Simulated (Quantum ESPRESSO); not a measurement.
Workfunction calculation of ZrSe2 (part 1 of 2)

The run: workfunction calculation of ZrSe2 (slab, 6 atoms in the cell). Method and program: Kohn-Sham DFT of a periodic cell, PBEsol with D3(BJ), GBRV 1.5 PBEsol, no spin polarisation (Quantum ESPRESSO 7.5).

The structure derives from an entry of the Crystallography Open Database.

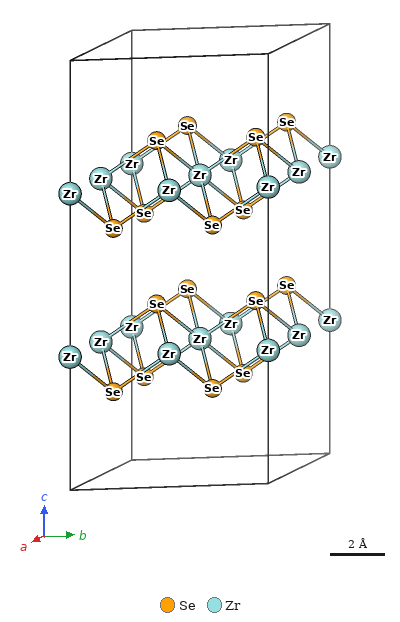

*The structure as given in the input (ball-and-stick view of the 2 × 2 repeat of the cell, with the vacuum cut short, seen slightly off an axis). An atom can appear more than once, as a periodic image.*

Near neighbours in the periodic cell (some may lie outside the picture): Se has 3 Zr at 2.68 Å; Zr has 6 Se at 2.68 Å.

### The input
```
&CONTROL
  calculation = 'scf'
  prefix = 'pwscf'
  outdir = './tmp'
  pseudo_dir = './pseudo'
  tprnfor = .true.
  disk_io = 'low'
/
&SYSTEM
  ibrav = 0
  celldm(1) = 8
  nat = 6
  ntyp = 2
  ecutwfc = 31
  ecutrho = 155
  nbnd = 33
  occupations = 'smearing'
  smearing = 'mv'
  degauss = 0.00734986
  vdw_corr = 'grimme-d3'
  dftd3_version = 4
/
&ELECTRONS
  conv_thr = 6d-09
  electron_maxstep = 150
  mixing_beta = 0.3
  mixing_mode = 'local-TF'
  tqr = .true.
/
ATOMIC_SPECIES
Se    78.9710 se_pbesol_v1.uspp.F.UPF
Zr    91.2240 zr_pbesol_v1.uspp.F.UPF
CELL_PARAMETERS alat
  0.8971470190622  -0.0000000000000   0.0000000000000
 -0.4485735095457   0.7769521094458   0.0000000000000
  0.0000000000000   0.0000000000000   5.7372085143638
ATOMIC_POSITIONS crystal
Se     0.6666666667    0.3333333334    0.3087944664
Zr     0.0000000000    0.0000000000    0.3725296443
Se     0.3333333333    0.6666666666    0.4362648221
Se     0.6666666667    0.3333333334    0.5637351779
Zr     0.0000000000    0.0000000000    0.6274703557
Se     0.3333333333    0.6666666666    0.6912055336
K_POINTS automatic
8 8 1 0 0 0
```

### File pp_density.in
```
&INPUTPP
  prefix = 'pwscf'
  outdir = './tmp'
  filplot = 'density.dat'
  plot_num = 0
/
&PLOT
  nfile = 1
  filepp(1) = 'density.dat'
  iflag = 3
  output_format = 6
  fileout = 'density.cube'
/
```

### File pp_potential.in
```
&INPUTPP
  prefix = 'pwscf'
  outdir = './tmp'
  filplot = 'potential.dat'
  plot_num = 11
/
&PLOT
  nfile = 1
  filepp(1) = 'potential.dat'
  iflag = 3
  output_format = 6
  fileout = 'potential.cube'
/
```

Launched with:
```bash
OMP_NUM_THREADS=1 mpirun -n 2 pw.x -nk 2 -in pw.in > pw.out
OMP_NUM_THREADS=1 mpirun -n 1 pp.x -in pp_density.in > pp_density.out
OMP_NUM_THREADS=1 mpirun -n 1 pp.x -in pp_potential.in > pp_potential.out
```

### The program's output
```
This program is part of the open-source Quantum ESPRESSO suite
     for quantum simulation of materials; please cite
         "P. Giannozzi et al., J. Phys.:Condens. Matter 21 395502 (2009);
         "P. Giannozzi et al., J. Phys.:Condens. Matter 29 465901 (2017);
         "P. Giannozzi et al., J. Chem. Phys. 152 154105 (2020);
          URL
     in publications or presentations arising from this work. More details at

     Message from routine setup:
     using ibrav=0 with symmetry is DISCOURAGED, use correct ibrav instead

     K-points division:     npool     =       2
     Subspace diagonalization in iterative solution of the eigenvalue problem:
     a serial algorithm will be used

     G-vector sticks info
     --------------------
     sticks:   dense  smooth     PW     G-vecs:    dense   smooth      PW
     Sum         559     439    127                66787    47749    7811

     Using Slab Decomposition

     bravais-lattice index     =            0
     lattice parameter (alat)  =       8.0000  a.u.
     unit-cell volume          =    2047.5215 (a.u.)^3
     number of atoms/cell      =            6
     number of atomic types    =            2
     number of electrons       =        48.00
     number of Kohn-Sham states=           33
     kinetic-energy cutoff     =      31.0000  Ry
     charge density cutoff     =     155.0000  Ry
     scf convergence threshold =      6.0E-09
     mixing beta               =       0.3000
     number of iterations used =            8  local-TF  mixing
     Exchange-correlation= SLA  PW   PSX  PSC
                           (   1   4  10   8   0   0   0)

     celldm(1)=   8.000000  celldm(2)=   0.000000  celldm(3)=   0.000000
     celldm(4)=   0.000000  celldm(5)=   0.000000  celldm(6)=   0.000000

     crystal axes: (cart. coord. in units of alat)
               a(1) = (   0.897147  -0.000000   0.000000 )
               a(2) = (  -0.448574   0.776952   0.000000 )
               a(3) = (   0.000000   0.000000   5.737209 )

     reciprocal axes: (cart. coord. in units 2 pi/alat)
               b(1) = (  1.114645  0.643540 -0.000000 )
               b(2) = (  0.000000  1.287081 -0.000000 )
               b(3) = ( -0.000000 -0.000000  0.174301 )

     PseudoPot. # 1 for Se read from file:
     se_pbesol_v1.uspp.F.UPF
     Pseudo is Ultrasoft + core correction, Zval =  6.0
     Generated by new atomic code, or converted to UPF format
     Using radial grid of  877 points,  6 beta functions with:
                l(1) =   0
                l(2) =   0
                l(3) =   1
                l(4) =   1
                l(5) =   2
                l(6) =   2
     Q(r) pseudized with  8 coefficients,  rinner =    1.300   1.300   1.300
                                                       1.300   1.300

     PseudoPot. # 2 for Zr read from file:
     zr_pbesol_v1.uspp.F.UPF
     Pseudo is Ultrasoft + core correction, Zval = 12.0
     Generated by new atomic code, or converted to UPF format
     Using radial grid of  887 points,  6 beta functions with:
                l(1) =   0
                l(2) =   0
                l(3) =   1
                l(4) =   1
                l(5) =   2
                l(6) =   2
     Q(r) pseudized with  6 coefficients,  rinner =    1.200   1.200   1.200
                                                       1.200   1.200

     atomic species   valence    mass     pseudopotential
     Se                6.00    78.97100     Se( 1.00)
     Zr               12.00    91.22400     Zr( 1.00)

     12 Sym. Ops., with inversion, found

   Cartesian axes

     site n.     atom                  positions (alat units)
         1        Se     tau(   1) = (   0.4485735   0.2589840   1.7716182  )
         2        Zr     tau(   2) = (   0.0000000   0.0000000   2.1372802  )
         3        Se     tau(   3) = (  -0.0000000   0.5179681   2.5029423  )
         4        Se     tau(   4) = (   0.4485735   0.2589840   3.2342663  )
         5        Zr     tau(   5) = (   0.0000000   0.0000000   3.5999283  )
         6        Se     tau(   6) = (  -0.0000000   0.5179681   3.9655903  )

     --------------------------------------------
     DFT-D3 Dispersion Correction (3-body terms):
     --------------------------------------------
       Reference C6 values for interpolation:

         atom   Coordination number   C6
         Se         0.000           427.35
         Se         0.990           427.57
         Se         1.981           421.05
         Zr         0.000          3645.44
         Zr         1.935          1137.36
         Zr         3.911           917.38

       Values used:

         atom   Coordination number  R0_AB[au]  C6      C8
         Se         3.208            3.332    421.05  29958.36
         Zr         8.398            3.836    917.38 152111.45
         Se         3.301            3.332    421.05  29958.36
         Se         3.301            3.332    421.05  29958.36
         Zr         8.398            3.836    917.38 152111.45
         Se         3.208            3.332    421.05  29958.36

         Molecular C6 ( Ry / a.u.^6 ) =     20296.94

     number of k points=    10  Marzari-Vanderbilt smearing, width (Ry)=  0.0073
                       cart. coord. in units 2pi/alat
        k(    1) = (   0.0000000   0.0000000   0.0000000), wk =   0.0312500
        k(    2) = (   0.0000000   0.1608851   0.0000000), wk =   0.1875000
        k(    3) = (   0.0000000   0.3217702   0.0000000), wk =   0.1875000
        k(    4) = (   0.0000000   0.4826552   0.0000000), wk =   0.1875000
        k(    5) = (   0.0000000  -0.6435403   0.0000000), wk =   0.0937500
        k(    6) = (   0.1393306   0.2413276   0.0000000), wk =   0.1875000
        k(    7) = (   0.1393306   0.4022127   0.0000000), wk =   0.3750000
        k(    8) = (   0.1393306   0.5630978   0.0000000), wk =   0.3750000
        k(    9) = (   0.2786611   0.4826552   0.0000000), wk =   0.1875000
        k(   10) = (   0.2786611   0.6435403   0.0000000), wk =   0.1875000

     Dense  grid:    66787 G-vectors     FFT dimensions: (  30,  30, 192)

     Smooth grid:    47749 G-vectors     FFT dimensions: (  25,  25, 180)
     Real space treatment of Q(r)

     Check: negative core charge=   -0.000001

     Initializing real-space augmentation for DENSE grid
     Message from routine real_space_q:
     integrated real space q too different from target q
     Largest difference:   0.000374 for atom type # 1

     Initial potential from superposition of free atoms

     starting charge      47.9958, renormalised to      48.0000

     negative rho (up, down):  1.194E-01 0.000E+00
     Starting wfcs are   42 randomized atomic wfcs

     Self-consistent Calculation

     iteration #  1     ecut=    31.00 Ry     beta= 0.30
     Davidson diagonalization with overlap
     ethr =  1.00E-02,  avg # of iterations =  2.1

     Threshold (ethr) on eigenvalues was too large:
     Diagonalizing with lowered threshold

     Davidson diagonalization with overlap
     ethr =  4.59E-04,  avg # of iterations =  1.8

     negative rho (up, down):  1.187E-01 0.000E+00

     total energy              =    -372.21704940 Ry
     estimated scf accuracy    <       0.22637395 Ry

     iteration #  2     ecut=    31.00 Ry     beta= 0.30
     Davidson diagonalization with overlap
     ethr =  4.72E-04,  avg # of iterations =  1.0

     negative rho (up, down):  1.192E-01 0.000E+00

     total energy              =    -372.16828871 Ry
     estimated scf accuracy    <       0.12804005 Ry

     iteration #  3     ecut=    31.00 Ry     beta= 0.30
     Davidson diagonalization with overlap
     ethr =  2.67E-04,  avg # of iterations =  2.0

     negative rho (up, down):  1.211E-01 0.000E+00

     total energy              =    -372.18477564 Ry
     estimated scf accuracy    <       0.01641762 Ry

     iteration #  4     ecut=    31.00 Ry     beta= 0.30
     Davidson diagonalization with overlap
     ethr =  3.42E-05,  avg # of iterations =  2.8

     negative rho (up, down):  1.228E-01 0.000E+00

     total energy              =    -372.18367574 Ry
     estimated scf accuracy    <       0.00716356 Ry

     iteration #  5     ecut=    31.00 Ry     beta= 0.30
     Davidson diagonalization with overlap
     ethr =  1.49E-05,  avg # of iterations =  3.8

     negative rho (up, down):  1.208E-01 0.000E+00

     total energy              =    -372.18415446 Ry
     estimated scf accuracy    <       0.00195190 Ry

     iteration #  6     ecut=    31.00 Ry     beta= 0.30
     Davidson diagonalization with overlap
     ethr =  4.07E-06,  avg # of iterations =  4.8

     negative rho (up, down):  1.217E-01 0.000E+00

     total energy              =    -372.18345694 Ry
     estimated scf accuracy    <       0.00432831 Ry

     iteration #  7     ecut=    31.00 Ry     beta= 0.30
     Davidson diagonalization with overlap
     ethr =  4.07E-06,  avg # of iterations =  2.4

     negative rho (up, down):  1.224E-01 0.000E+00

     total energy              =    -372.18409564 Ry
     estimated scf accuracy    <       0.00057302 Ry

     iteration #  8     ecut=    31.00 Ry     beta= 0.30
     Davidson diagonalization with overlap
     ethr =  1.19E-06,  avg # of iterations =  2.4

     negative rho (up, down):  1.234E-01 0.000E+00

     total energy              =    -372.18394879 Ry
     estimated scf accuracy    <       0.00056813 Ry

     iteration #  9     ecut=    31.00 Ry     beta= 0.30
     Davidson diagonalization with overlap
     ethr =  1.18E-06,  avg # of iterations =  2.5

     negative rho (up, down):  1.227E-01 0.000E+00

     total energy              =    -372.18409827 Ry
     estimated scf accuracy    <       0.00006411 Ry

     iteration # 10     ecut=    31.00 Ry     beta= 0.30
     Davidson diagonalization with overlap
     ethr =  1.34E-07,  avg # of iterations =  4.3

     negative rho (up, down):  1.232E-01 0.000E+00

     total energy              =    -372.18410224 Ry
     estimated scf accuracy    <       0.00002341 Ry

     iteration # 11     ecut=    31.00 Ry     beta= 0.30
     Davidson diagonalization with overlap
     ethr =  4.88E-08,  avg # of iterations =  3.4

     negative rho (up, down):  1.232E-01 0.000E+00

     total energy              =    -372.18412049 Ry
     estimated scf accuracy    <       0.00000618 Ry

     iteration # 12     ecut=    31.00 Ry     beta= 0.30
     Davidson diagonalization with overlap
     ethr =  1.29E-08,  avg # of iterations =  2.2

     negative rho (up, down):  1.232E-01 0.000E+00

     total energy              =    -372.18412633 Ry
     estimated scf accuracy    <       0.00000070 Ry
```

Time and hardware: the Quantum ESPRESSO run behind this took 28 s of wall time on 2 MPI ranks of Arm Neoverse V2. The host was shared with other jobs.
